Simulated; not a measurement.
## What a change does: single-point calculation on AlN

System: AlN (P6₃/mmc, 4 atoms in the cell).
Method of the first run: DFT PBEsol, scalar-relativistic, plane waves, PAW, PAW set soft_1, no spin polarisation.

The structure derives from a Materials Project entry. Text and figures count atoms from 1; the logs count them from 0 in places.

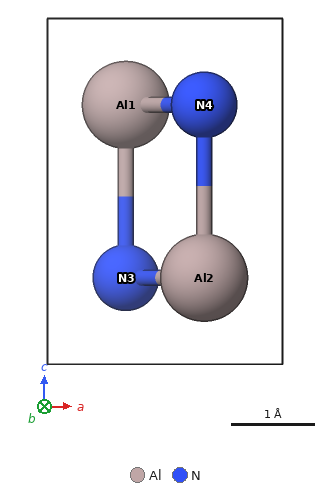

The structure (ball-and-stick view of the cell of the calculation, along the b axis; atoms are numbered from 1 in the order of the input).

Input file, the first run:
```yaml
crystal:
  lattice:
    - [3.2816, 0.0, 0.0]
    - [-1.6408, 2.841948965, 0.0]
    - [0.0, 0.0, 4.1814]
  atoms:
    - { symbol: Al, position: [0.3333333333, 0.6666666667, 0.75] }
    - { symbol: Al, position: [0.6666666667, 0.3333333333, 0.25] }
    - { symbol: "N", position: [0.3333333333, 0.6666666667, 0.25] }
    - { symbol: "N", position: [0.6666666667, 0.3333333333, 0.75] }
basis:
  ecutwfc: 520.0
kpoints:
  mp_grid: { grid: [9, 9, 6] }
hamiltonian:
  xc: pbesol
  pseudopotentials: { kind: paw, paw: { folder: soft_1 } }
scf:
  occupations: { method: gaussian, width: 0.05 }
output:
  forces: true
  stress: true
  eigenvalues: true
```

Launched with:
```bash
dft run input.yaml --threads 1 --pin off --max-ram 2048MiB --backend cpu --events-out ev --progress --plain --runs-dir out
```

Hardware: 1 thread of AMD EPYC (Zen 5), 32 GiB of memory available, shared host.

Output, shortened to warnings, some set-up lines, iterations and results (the first run):
```
Warning: [file] the record states the generating functional pbe (its physics header spells it `PBE`), which answers neither for hamiltonian.xc's functional nor for the pbesol family's — results may be inconsistent (PPs are generated against a specific XC)
Warning: [file] the record states the generating functional pbe (its physics header spells it `PBE`), which answers neither for hamiltonian.xc's functional nor for the pbesol family's — results may be inconsistent (PPs are generated against a specific XC)
Basis set: ecut = 520 eV, 1023 PW (Γ), exchange–correlation on 50×50×64 points (8 copies of the dense FFT grid, shifted against one another)
Symmetry: 24 space group operations
k-points: 48 of 486
Initial density: superposition of atomic densities (chi_scale 0.1, normalization cell, long waves kept (reshape's long-wave potential 0.00 eV rms))
[...]
SCF iter   1: F=—  HF=-1814.197339 eV  |F-HF|=—  |Δ(HF+E_count)|=         —  Δρ=1.31e-1  dr2=8.18e0  ethr=3.10e-3  ⟨swp⟩=5.5  Hψ=3483  notcnv=0
SCF iter   2: F=—  HF=-1811.904356 eV  |F-HF|=—  |Δ(HF+E_count)|=    2.29e0  Δρ=6.93e-2  dr2=1.06e0  ethr=3.10e-3  ⟨swp⟩=3.1  Hψ=1792  notcnv=0
SCF iter   3: F=—  HF=-1811.588750 eV  |F-HF|=—  |Δ(HF+E_count)|=   3.16e-1  Δρ=2.14e-2  dr2=9.44e-2  ethr=3.10e-3  ⟨swp⟩=2.5  Hψ=1414  notcnv=0
SCF iter   4: F=—  HF=-1811.560595 eV  |F-HF|=—  |Δ(HF+E_count)|=   2.82e-2  Δρ=8.23e-4  dr2=1.46e-4  ethr=5.90e-4  ⟨swp⟩=2.0  Hψ=798  notcnv=0
SCF iter   5: F=—  HF=-1811.560549 eV  |F-HF|=—  |Δ(HF+E_count)|=   4.60e-5  Δρ=1.52e-4  dr2=3.21e-6  ethr=9.14e-7  ⟨swp⟩=2.0  Hψ=951  notcnv=0
SCF iter   6: F=—  HF=-1811.560420 eV  |F-HF|=—  |Δ(HF+E_count)|=   1.29e-4  Δρ=1.27e-5  dr2=2.14e-8  ethr=6.25e-10  ⟨swp⟩=5.3  Hψ=3034  notcnv=0
SCF iter   7: F=-1811.560420 eV  HF=-1811.560420 eV  |F-HF|=7.14e-11  |Δ(HF+E_count)|=   1.18e-8  Δρ=6.54e-7  dr2=7.59e-11  ethr=1.33e-10  ⟨swp⟩=2.0  Hψ=1792  notcnv=0
SCF 1 converged in 7 iterations: F = -1811.560420 eV  dr2 = 7.59e-11
SCF converged after 7 iterations
Free energy (F): -1811.560420 eV
Harris-Foulkes:  -1811.560420 eV  (|F-HF|=7.14e-11)
Internal energy: -1811.560420 eV  (E = F + TS)
E sigma→0 (E₀):  -1811.560420 eV
Fermi energy:    10.825918 eV
--- Per-component energies (eV) ---
  E_band       = 41.502733
  E_kinetic    = 315.500413
  E_local      = -400.813648  (includes V_loc(G=0)·N_el)
  E_nonlocal   = 88.744557
  E_hartree    = 150.441159
  E_xc         = -197.232894
  E_vxc        = -214.736498  (∫ρ·V_xc dr)
  E_paw        = -1160.527573  (= ΣΔE_a)
  E_vpaw       = -48.074350  (= ΣTr[D̂ρ^β])
  E_aug_tail   = -0.000069  (compensation charges beyond the density's cutoff)
  E_ewald      = -607.766841
  E_core_change = 0.094476  (= ΣΔE_core)
  E_smearing   = -0.000000  (= −TS)
  E_closure    = 0.000000  (closes the sum)
  Σ components = -1811.560420   (vs F -1811.560420, Δ=0.00e0)
--- Forces (eV/Å), atoms counted from 1 ---
  atom   1  Al     0.00000000     0.00000000    -0.00000000
  atom   2  Al     0.00000000    -0.00000000     0.00000000
  atom   3  N     -0.00000000    -0.00000000     0.00000000
  atom   4  N      0.00000000     0.00000000    -0.00000000
  max |Σ_I F_I| component: 2.78e-17 eV/Å
--- Stress (GPa, compression-positive) ---
        2.042922       0.000000      -0.000000
        0.000000       2.042922       0.000000
       -0.000000       0.000000      -1.302453
  P = ⅓ Tr σ = 0.9278 GPa (9.278 kbar)
```

For the second run the input was changed thus:
```diff
-basis:
-  ecutwfc: 520.0
+  convergence: { dr2_threshold: 1.0e-05 }
```

Predict how the results change.

The free energy of the second run is 1.1 meV per atom higher, which comes mainly from the change of cutoff or grids; a solver setting shouldn't move a converged energy. More plane waves can only lower the energy of a fixed Hamiltonian, so the higher cutoff gives the lower value. The SCF takes 6 iterations against 7. The plane waves at Γ go from 1023 to 745.

Output, shortened to warnings, some set-up lines, iterations and results (the second run):
```
Warning: [file] the record states the generating functional pbe (its physics header spells it `PBE`), which answers neither for hamiltonian.xc's functional nor for the pbesol family's — results may be inconsistent (PPs are generated against a specific XC)
Warning: [file] the record states the generating functional pbe (its physics header spells it `PBE`), which answers neither for hamiltonian.xc's functional nor for the pbesol family's — results may be inconsistent (PPs are generated against a specific XC)
Warning: scf.convergence.dr2_threshold = 1e-5 eV is looser than this run's default, which is 1e-7 eV or tighter. The error in the forces grows as the threshold's square root, so leave the key out unless less accurate forces are enough
Warning: output.stress: scf.convergence.dr2_threshold = 1e-5 eV is looser than the 4e-10 eV advised for a printed stress (1e-10 eV for each atom of the cell: 4). What an SCF threshold leaves in a stress goes as its square root, and in the free energy as the threshold itself, and one threshold admits the most on a small cell: of the crystals measured, under no hybrid functional and no lock of the …
Basis set: ecut = 420 eV, 745 PW (Γ), exchange–correlation on 48×48×60 points (8 copies of the dense FFT grid, shifted against one another)
Symmetry: 24 space group operations
k-points: 48 of 486
Initial density: superposition of atomic densities (chi_scale 0.1, normalization cell, long waves kept (reshape's long-wave potential 0.00 eV rms))
[...]
SCF iter   1: F=—  HF=-1814.192066 eV  |F-HF|=—  |Δ(HF+E_count)|=         —  Δρ=1.31e-1  dr2=8.18e0  ethr=3.10e-3  ⟨swp⟩=5.3  Hψ=3428  notcnv=0
SCF iter   2: F=—  HF=-1811.899373 eV  |F-HF|=—  |Δ(HF+E_count)|=    2.29e0  Δρ=6.92e-2  dr2=1.06e0  ethr=3.10e-3  ⟨swp⟩=3.0  Hψ=1768  notcnv=0
SCF iter   3: F=—  HF=-1811.584486 eV  |F-HF|=—  |Δ(HF+E_count)|=   3.15e-1  Δρ=2.14e-2  dr2=9.43e-2  ethr=3.10e-3  ⟨swp⟩=2.5  Hψ=1415  notcnv=0
SCF iter   4: F=—  HF=-1811.556238 eV  |F-HF|=—  |Δ(HF+E_count)|=   2.82e-2  Δρ=8.19e-4  dr2=1.52e-4  ethr=5.90e-4  ⟨swp⟩=2.0  Hψ=797  notcnv=0
SCF iter   5: F=—  HF=-1811.555949 eV  |F-HF|=—  |Δ(HF+E_count)|=   2.90e-4  Δρ=1.45e-4  dr2=2.90e-6  ethr=9.50e-7  ⟨swp⟩=2.0  Hψ=947  notcnv=0
SCF iter   6: F=-1811.555950 eV  HF=-1811.555950 eV  |F-HF|=9.60e-9  |Δ(HF+E_count)|=   8.70e-7  Δρ=1.15e-5  dr2=1.47e-8  ethr=1.81e-8  ⟨swp⟩=4.2  Hψ=2632  notcnv=0
SCF 1 converged in 6 iterations: F = -1811.555950 eV  dr2 = 1.47e-8
SCF converged after 6 iterations
Free energy (F): -1811.555950 eV
Harris-Foulkes:  -1811.555950 eV  (|F-HF|=9.60e-9)
Internal energy: -1811.555950 eV  (E = F + TS)
E sigma→0 (E₀):  -1811.555950 eV
Fermi energy:    10.825713 eV
--- Per-component energies (eV) ---
  E_band       = 41.500595
  E_kinetic    = 315.594611
  E_local      = -400.819756  (includes V_loc(G=0)·N_el)
  E_nonlocal   = 88.656885
  E_hartree    = 150.442368
  E_xc         = -197.257621
  E_vxc        = -214.768986  (∫ρ·V_xc dr)
  E_paw        = -1160.501835  (= ΣΔE_a)
  E_vpaw       = -48.048824  (= ΣTr[D̂ρ^β])
  E_aug_tail   = 0.001763  (compensation charges beyond the density's cutoff)
  E_ewald      = -607.766841
  E_core_change = 0.094476  (= ΣΔE_core)
  E_smearing   = -0.000000  (= −TS)
  E_closure    = -0.000000  (closes the sum)
  Σ components = -1811.555950   (vs F -1811.555950, Δ=0.00e0)
--- Forces (eV/Å), atoms counted from 1 ---
  atom   1  Al    -0.00000000     0.00000000    -0.00000000
  atom   2  Al     0.00000000    -0.00000000     0.00000000
  atom   3  N     -0.00000000    -0.00000000     0.00000000
  atom   4  N      0.00000000     0.00000000    -0.00000000
  max |Σ_I F_I| component: 3.70e-17 eV/Å
--- Stress (GPa, compression-positive) ---
        2.042202       0.000000      -0.000000
       -0.000000       2.042202       0.000000
       -0.000000       0.000000      -1.309851
  P = ⅓ Tr σ = 0.9249 GPa (9.249 kbar)
```

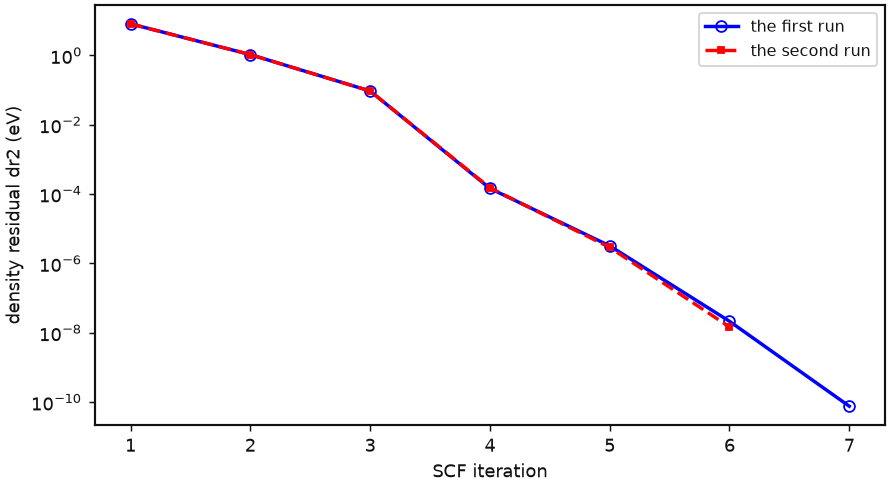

Convergence of the two runs: density residual dr2 against the SCF iteration. The first run takes 7 iterations in all, and the second run takes 6.

The two runs side by side:

| quantity | the first run | the second run |
| --- | --- | --- |
| outcome | converged | converged |
| free energy per atom (eV) | −452.8901 | −452.8890 |
| gap on the mesh (eV) | 3.30 | 3.30 |
| pressure (GPa) | 0.93 | 0.92 |
| largest force (eV/Å) | 0.000 | 0.000 |
| SCF iterations | 7 | 6 |
| irreducible k-points | 48 | 48 |
| plane waves at Γ | 1023 | 745 |

For the first run: Warnings: the PAW datasets were made with another functional. For the second run: These settings are looser than, or depart from, a standard set-up, so the numbers are not reference values for this system. Warnings: the SCF threshold is loose for the printed forces; the PAW datasets were made with another functional; the SCF threshold is looser than advised for the printed stress.

Run times: of two timed runs behind this (inputs of 4 atoms), the shorter needed 0.5 s of wall time and the longer 0.66 s, on one thread of AMD EPYC 9R45 (Zen 5). Of these: PBEsol single point, 0.66 s. The machines were shared, and the program was a development build.
